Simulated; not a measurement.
**Single-point calculation, with input and output: C$_{2}$H$_{6}$LiN**

C$_{2}$H$_{6}$LiN, computed with RKS PBE-D4/def2-TZVPP.

The geometry comes from this level: PBE0-D4/def2-TZVP.

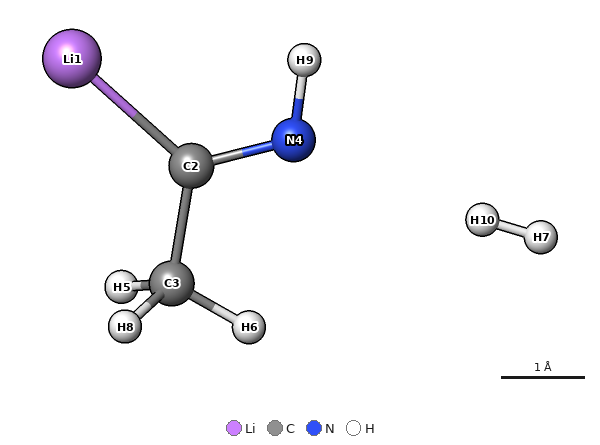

*The input geometry (ball-and-stick view, seen at a tilt; atoms are numbered from 1 in the order of the input). Sticks mark near contacts.*

Bond lengths as drawn: C–C 1.51 Å, C–H 1.10 Å, C–Li 2.00 Å, C–N 1.29 Å, H–H 0.75 Å and H–N 1.02 Å.

**The input**
```yaml
crystal:
  periodic: [false, false, false]
  atoms:
    - {symbol: Li, position_ang: [-2.718588, 0.681560, -0.352785]}
    - {symbol: C, position_ang: [-0.857112, 0.014530, -0.053423]}
    - {symbol: C, position_ang: [-0.500069, -1.438538, 0.148293]}
    - {symbol: N, position_ang: [0.159435, 0.801989, -0.015971]}
    - {symbol: H, position_ang: [-0.824082, -2.033301, -0.714134]}
    - {symbol: H, position_ang: [0.578401, -1.575425, 0.293894]}
    - {symbol: H, position_ang: [3.435188, 0.815627, 0.247529]}
    - {symbol: H, position_ang: [-1.033645, -1.844630, 1.016005]}
    - {symbol: H, position_ang: [-0.111926, 1.777573, -0.155262]}
    - {symbol: H, position_ang: [2.687078, 0.750714, 0.199281]}
basis:
  gaussian: {orbitals: def2-TZVPP}
hamiltonian: {xc: pbe, dispersion: d4}
```

Hardware: 2 threads of Arm Neoverse V1, 23 GiB of memory available, shared host.

Launched with:
```bash
dft run in.yaml --threads 2 --pin off --events-out ev --progress --plain --max-ram 4352MiB
```

**The program's output**
```
Functional definition: PBE
  name "PBE"
  cite "Perdew, Burke & Ernzerhof, Phys. Rev. Lett. 77, 3865 (1996) doi:10.1103/PhysRevLett.77.3865"
  parent pbe
  parameter kappa = 0.804
  parameter beta = 0.06672455060314922
  exchange = pbe_x(kappa = kappa, mu = beta*pi^2/3)
  correlation = pbe_c(beta = beta)
1014 factors; their error is unknown
mean field evaluation 1: about -3845.4834 eV, gradient 7.8e1 eV
mean field evaluation 2: about -3698.6452 eV, gradient 2.1e2 eV
mean field evaluation 4: about -3855.7785 eV, gradient 4.5e1 eV
mean field evaluation 8: about -3860.3652 eV, gradient 1.0e-1 eV
mean field evaluation 16: about -3860.3459 eV, gradient 5.2e-4 eV
mean field -3860.34593752 eV, -141.8650965674 hartree, gradient 3.6e-5 eV, S^2 0.000000; 0 other end points of the search recorded, 0 dependent functions left out
reference -3860.34600236 eV, -141.8650989503 hartree; 14, 14 occupied and 182, 182 virtual orbitals, 1014 factors
Total energy: -3860.48126923 eV, -141.8700699162 hartree
```

**Key numbers**

| quantity | value |
| --- | --- |
| outcome | converged |
| total energy | −3860.4813 eV |
| mean-field energy | −3860.3460 eV |
| dispersion energy | −0.1353 eV |
| SCF solution under orbital rotations | stable |
| wall time | 2.4 s (CPU time 4.4 s) |
| peak memory | 0.18 GiB |
